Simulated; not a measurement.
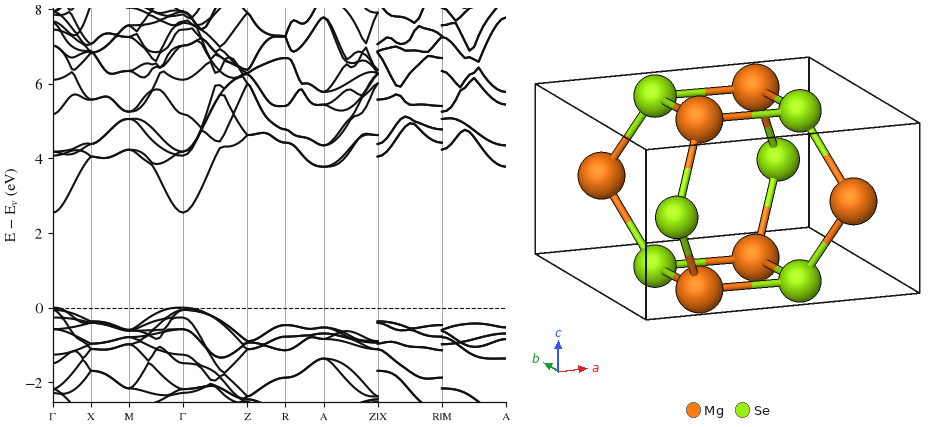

Band structure, beside the structure. Energies are counted from the top of the valence band.

System: MgSe, space group P4_2/mnm, 8 atoms in the cell.

Computed with an electronic-structure code: DFT PBE, scalar-relativistic, plane waves, PAW, no spin polarisation, 4×4×6 k mesh, 420 eV cutoff.

Question: Metal, semiconductor or insulator, and what is the gap?

Answer: A semiconductor. The gap along this path is 2.54 eV and direct: both edges lie at Γ.

Question: How much do the top valence band and the lowest conduction band disperse along the path?

Answer: The top valence band spans 0.9 eV and the lowest conduction band 2.4 eV.

Question: How many bands meet at the valence-band top?

Answer: The top valence level at Γ is a single band, not degenerate (spin aside). The next level lies only 0.06 eV lower.

The structure is an invented one, so it need not be a known or stable phase.

Time and hardware: the PBE single point behind this (8 atoms in its input) needed 2.5 min (wall time) on one thread of Arm Neoverse V2, with a peak memory of 1.2 GiB. The host was shared, so the time is rough. The program was a development build.
